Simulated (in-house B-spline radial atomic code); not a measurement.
# Np⁷⁴⁺: excited configurations

Aim: the energies of several excited configurations of Np⁷⁴⁺ above a reference configuration, each from its own self-consistent run.

The numbers are computed with in-house B-spline radial atomic code version 1 (Dirac-Hartree-Fock, average of configuration, Fermi nucleus, basis-set limit), except any that are marked as measured or tabulated.

**1. The atom as given**

| Item | Value |
| --- | --- |
| element | neptunium (Z = 93) |
| charge | +74 |
| electrons | 19 |
| configuration | [Ar] 3d1 |
| Hamiltonian | Dirac-Coulomb |
| nucleus | Fermi, rms radius 5.744 fm |

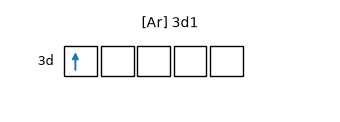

Outer shells as boxes.

The boxes draw the filling by Hund's rule, which heavy ions in jj coupling don't follow; these runs average over all states of the configuration.

Settings, as recorded:

```ini
Z = 93
electrons = 19.0
configuration = [Ar] 3d1
hamiltonian = dirac
method = hf
spin_polarised = False
nucleus = fermi
rms_radius = 5.743554869145866
mass_number = 237
atomic_mass = 237.04817164
speed_of_light = 137.035999084
```

From the earlier run of the reference: total energy -22267.004411 hartree. Levels, eight at most:

```
orbital  occupation  energy (eV)  <r> (bohr)
  2s1/2           2     -28752.7     0.05516
  2p1/2           2     -27979.4     0.04462
  2p3/2           4     -23874.2     0.05467
  3s1/2           2     -11214.5      0.1373
  3p1/2           2     -10896.9      0.1282
  3p3/2           4     -9815.87      0.1437
  3d3/2         0.4     -9464.93      0.1223
  3d5/2         0.6     -9237.00      0.1269
```

**2. [Ne] 3s2 3p5 3d1 4p1**

The settings differ from step 1 so:

```diff
@@ -2,3 +2,3 @@
 electrons = 19.0
-configuration = [Ar] 3d1
+configuration = [Ne] 3s2 3p5 3d1 4p1
 hamiltonian = dirac
```

Main fields of the result record, rounded:

```text
status: converged
scf [iteration, energy, orbital gradient]:
  - [1, -22029.4074348, 20.1]
  - [2, -22093.0795272, 0.774]
  - [3, -22093.2086645, 0.368]
  - [4, -22093.2376966, 0.175]
  - [5, -22093.2460903, 0.0087]
  - [6, -22093.2461131, 1.73e-05]
  - [7, -22093.2461131, 2.12e-07]
energy [hartree]: {"total": -22093.2461131, "kinetic": 28410.0039265, "nuclear": -52375.2563833, "coulomb": 2104.83616693, "exact_exchange": -232.829823181}
breit [hartree]: {"gaunt": 36.35938, "retardation": -3.431593, "frequency_dependence": -0.9958498}
qed [hartree]: {"self_energy": 35.1093, "uehling": -8.949041, "wichmann_kroll": 0.4822061}
total_with_corrections [hartree]: -22034.6374519
orbitals [hartree, bohr; first row names the columns]:
  - ["name", "occ", "eps", "<r>"]
  - ["1s1/2", 2.0, -4630.45, 0.013436]
  - ["2s1/2", 2.0, -1060.099, 0.055127]
  - ["2p1/2", 2.0, -1031.8147, 0.044625]
  - ["2p3/2", 4.0, -880.77224, 0.054679]
  - ["3s1/2", 2.0, -413.82587, 0.13707]
  - ["3p1/2", 1.6667, -402.72513, 0.12787]
  - ["3p3/2", 3.3333, -362.81718, 0.14326]
  - ["3d3/2", 0.4, -350.06283, 0.12188]
  - ["3d5/2", 0.6, -341.64166, 0.12642]
  - ["4p1/2", 0.33333, -210.30459, 0.25406]
  - ["4p3/2", 0.66667, -195.09131, 0.27522]
sum_r [bohr^k]: {"-1": 563.3313, "1": 1.802639, "2": 0.2817082}
energy_minus_base [hartree]: 173.758298
energy_minus_base_with_corrections [hartree]: 173.336127
```

Wall time 0.3 s (1 thread, shared host).

energy_minus_base is the energy less that of the reference run.

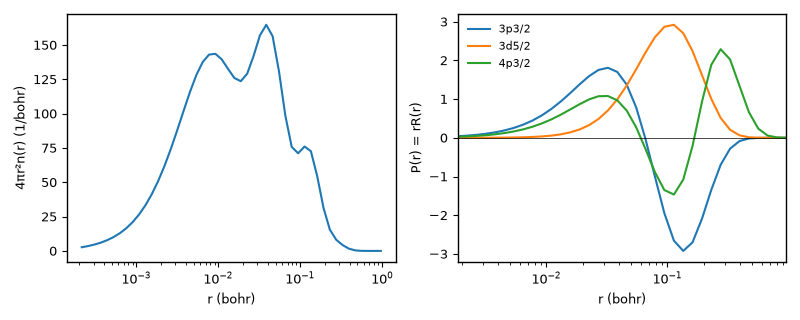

Radial density (left) and the radial functions of 3p3/2, 3d5/2, 4p3/2 (right).

On the record's full grid the radial density has clear maxima near r = 0.0092, 0.038, 0.11 bohr.

**3. Configuration [Ar] 6g1**

The settings differ from step 2 so:

```diff
@@ -2,3 +2,3 @@
 electrons = 19.0
-configuration = [Ne] 3s2 3p5 3d1 4p1
+configuration = [Ar] 6g1
 hamiltonian = dirac
```

Main fields:

```text
status: converged
scf [iteration, energy, orbital gradient]:
  - [1, -21940.2185824, 16.5]
  - [2, -22002.8783439, 0.495]
  - [3, -22002.9474611, 0.239]
  - [4, -22002.9634474, 0.115]
  - [5, -22002.9682566, 0.00412]
  - [6, -22002.9682634, 1.41e-05]
  - [7, -22002.9682634, 1.78e-07]
energy [hartree]: {"total": -22002.9682634, "kinetic": 28346.0267576, "nuclear": -52173.890455, "coulomb": 2063.69835934, "exact_exchange": -238.80292535}
breit [hartree]: {"gaunt": 36.48484, "retardation": -3.425565, "frequency_dependence": -1.013741}
qed [hartree]: {"self_energy": 35.16507, "uehling": -8.956098, "wichmann_kroll": 0.4826724}
total_with_corrections [hartree]: -21944.1967233
orbitals [hartree, bohr; first row names the columns]:
  - ["name", "occ", "eps", "<r>"]
  - ["1s1/2", 2.0, -4632.9435, 0.013437]
  - ["2s1/2", 2.0, -1063.1369, 0.05512]
  - ["2p1/2", 2.0, -1034.8499, 0.044587]
  - ["2p3/2", 4.0, -883.81754, 0.054614]
  - ["3s1/2", 2.0, -416.45491, 0.13687]
  - ["3p1/2", 2.0, -404.93845, 0.12775]
  - ["3p3/2", 4.0, -364.86249, 0.14311]
  - ["6g7/2", 0.44444, -78.818271, 0.57855]
  - ["6g9/2", 0.55556, -78.615119, 0.58068]
sum_r [bohr^k]: {"-1": 561.1662, "1": 2.126164, "2": 0.5824481}
energy_minus_base [hartree]: 264.036148
energy_minus_base_with_corrections [hartree]: 263.776856
```

It took 0.35 s on 1 thread, shared host.

**4. Run with [Ne] 3s2 3p5 3d1 7f1**

The settings differ from step 3 so:

```diff
@@ -2,3 +2,3 @@
 electrons = 19.0
-configuration = [Ar] 6g1
+configuration = [Ne] 3s2 3p5 3d1 7f1
 hamiltonian = dirac
```

Main fields:

```text
status: converged
scf [iteration, energy, orbital gradient]:
  - [1, -21886.7381095, 19.8]
  - [2, -21951.4016403, 0.72]
  - [3, -21951.501922, 0.344]
  - [4, -21951.5247863, 0.165]
  - [5, -21951.531525, 0.00726]
  - [6, -21951.5315389, 1.27e-05]
  - [7, -21951.5315389, 1.31e-07]
energy [hartree]: {"total": -21951.5315389, "kinetic": 28244.1998503, "nuclear": -52014.8490049, "coulomb": 2050.83518775, "exact_exchange": -231.717571994}
breit [hartree]: {"gaunt": 36.07736, "retardation": -3.383174, "frequency_dependence": -0.9839961}
qed [hartree]: {"self_energy": 35.07793, "uehling": -8.946642, "wichmann_kroll": 0.4820191}
total_with_corrections [hartree]: -21893.1738281
orbitals [hartree, bohr; first row names the columns]:
  - ["name", "occ", "eps", "<r>"]
  - ["1s1/2", 2.0, -4634.1579, 0.013436]
  - ["2s1/2", 2.0, -1063.2362, 0.055112]
  - ["2p1/2", 2.0, -1035.0454, 0.044613]
  - ["2p3/2", 4.0, -883.89386, 0.054662]
  - ["3s1/2", 2.0, -416.36428, 0.13696]
  - ["3p1/2", 1.6667, -405.29018, 0.12777]
  - ["3p3/2", 3.3333, -365.30174, 0.14312]
  - ["3d3/2", 0.4, -352.7001, 0.12173]
  - ["3d5/2", 0.6, -344.25221, 0.12627]
  - ["7f5/2", 0.42857, -58.585861, 0.87851]
  - ["7f7/2", 0.57143, -58.336645, 0.88279]
sum_r [bohr^k]: {"-1": 559.4559, "1": 2.414306, "2": 1.077273}
energy_minus_base [hartree]: 315.472873
energy_minus_base_with_corrections [hartree]: 314.799751
```

Run time: 0.39 s. Hardware: 1 thread, shared host.

**5. [Ne] 3s2 3p5 3d1 5p1**

The settings differ from step 4 so:

```diff
@@ -2,3 +2,3 @@
 electrons = 19.0
-configuration = [Ne] 3s2 3p5 3d1 7f1
+configuration = [Ne] 3s2 3p5 3d1 5p1
 hamiltonian = dirac
```

Main fields:

```text
status: converged
scf [iteration, energy, orbital gradient]:
  - [1, -21953.5391864, 20.0]
  - [2, -22017.7185568, 0.745]
  - [3, -22017.8326685, 0.355]
  - [4, -22017.8585143, 0.169]
  - [5, -22017.8660606, 0.00796]
  - [6, -22017.8660785, 1.41e-05]
  - [7, -22017.8660785, 1.24e-07]
energy [hartree]: {"total": -22017.8660785, "kinetic": 28322.657596, "nuclear": -52184.6608222, "coulomb": 2076.25810903, "exact_exchange": -232.120961314}
breit [hartree]: {"gaunt": 36.2123, "retardation": -3.406806, "frequency_dependence": -0.989916}
qed [hartree]: {"self_energy": 35.09378, "uehling": -8.947923, "wichmann_kroll": 0.4821167}
total_with_corrections [hartree]: -21959.3882828
orbitals [hartree, bohr; first row names the columns]:
  - ["name", "occ", "eps", "<r>"]
  - ["1s1/2", 2.0, -4632.4165, 0.013436]
  - ["2s1/2", 2.0, -1061.7714, 0.055119]
  - ["2p1/2", 2.0, -1033.5345, 0.044619]
  - ["2p3/2", 4.0, -882.43552, 0.054669]
  - ["3s1/2", 2.0, -415.1438, 0.13699]
  - ["3p1/2", 1.6667, -404.05789, 0.12781]
  - ["3p3/2", 3.3333, -364.09918, 0.14316]
  - ["3d3/2", 0.4, -351.44425, 0.12178]
  - ["3d5/2", 0.6, -343.0071, 0.12632]
  - ["5p1/2", 0.33333, -129.75348, 0.41979]
  - ["5p3/2", 0.66667, -122.29143, 0.4464]
sum_r [bohr^k]: {"-1": 561.2819, "1": 1.971268, "2": 0.4156799}
energy_minus_base [hartree]: 249.138333
energy_minus_base_with_corrections [hartree]: 248.585297
```

Wall time 0.3 s (1 thread, shared host).

**6. [Ar] 5g1**

The settings differ from step 5 so:

```diff
@@ -2,3 +2,3 @@
 electrons = 19.0
-configuration = [Ne] 3s2 3p5 3d1 5p1
+configuration = [Ar] 5g1
 hamiltonian = dirac
```

Main fields:

```text
status: converged
scf [iteration, energy, orbital gradient]:
  - [1, -21974.7710771, 16.5]
  - [2, -22037.4055274, 0.495]
  - [3, -22037.4748295, 0.239]
  - [4, -22037.4908564, 0.115]
  - [5, -22037.4956769, 0.00412]
  - [6, -22037.4956838, 1.44e-05]
  - [7, -22037.4956838, 1.82e-07]
energy [hartree]: {"total": -22037.4956838, "kinetic": 28380.7294621, "nuclear": -52259.7264938, "coulomb": 2080.32698579, "exact_exchange": -238.825637945}
breit [hartree]: {"gaunt": 36.48532, "retardation": -3.425675, "frequency_dependence": -1.013711}
qed [hartree]: {"self_energy": 35.16494, "uehling": -8.956076, "wichmann_kroll": 0.4826713}
total_with_corrections [hartree]: -21978.7237745
orbitals [hartree, bohr; first row names the columns]:
  - ["name", "occ", "eps", "<r>"]
  - ["1s1/2", 2.0, -4632.02, 0.013437]
  - ["2s1/2", 2.0, -1062.2123, 0.055119]
  - ["2p1/2", 2.0, -1033.9256, 0.044587]
  - ["2p3/2", 4.0, -882.89296, 0.054614]
  - ["3s1/2", 2.0, -415.5335, 0.13688]
  - ["3p1/2", 2.0, -404.01635, 0.12776]
  - ["3p3/2", 4.0, -363.94351, 0.14312]
  - ["5g7/2", 0.44444, -113.42501, 0.36098]
  - ["5g9/2", 0.55556, -113.07923, 0.36288]
sum_r [bohr^k]: {"-1": 562.0891, "1": 1.908531, "2": 0.3468579}
energy_minus_base [hartree]: 229.508728
energy_minus_base_with_corrections [hartree]: 229.249805
```

It took 0.26 s on 1 thread, shared host.

**7. Energies above the reference**

| net move | configuration | energy above the reference (eV) | with Breit, QED, recoil (eV) | largest <r> (bohr) |
| --- | --- | --- | --- | --- |
| 3p → 4p | [Ne] 3s2 3p5 3d1 4p1 | 4728.20 | 4716.72 | 0.275 |
| 3d → 5g | [Ar] 5g1 | 6245.25 | 6238.20 | 0.363 |
| 3p → 5p | [Ne] 3s2 3p5 3d1 5p1 | 6779.40 | 6764.35 | 0.446 |
| 3d → 6g | [Ar] 6g1 | 7184.79 | 7177.73 | 0.581 |
| 3p → 7f | [Ne] 3s2 3p5 3d1 7f1 | 8584.45 | 8566.14 | 0.883 |

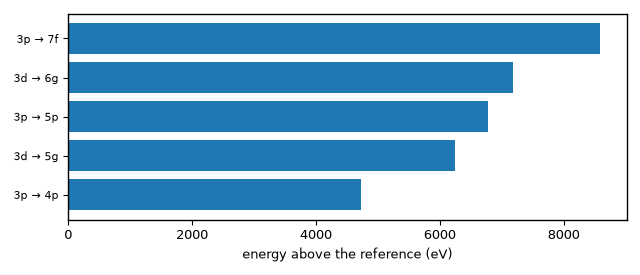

Energy of each configuration above the reference.

Quantum defects of the promoted electron, δ = n − ζ/√(−2ε) with ζ = 75 and ε its orbital energy in hartree:

| promotion | δ |
| --- | --- |
| 3p → 4p | 0.252 |
| 3d → 5g | 0.016 |
| 3p → 5p | 0.252 |
| 3d → 6g | 0.022 |
| 3p → 7f | 0.063 |

The lowest of them is 3p → 4p at 4728.20 eV and the highest 3p → 7f at 8584.45 eV. Of those tabulated, the defect is largest for 5p (0.25) and least for 5g (0.02). Two partly filled shells share a symmetry and can mix in the average, which may lower the energy, for: 3p → 4p; 3p → 5p. These are averages over configurations, without correlation, not spectroscopic levels.
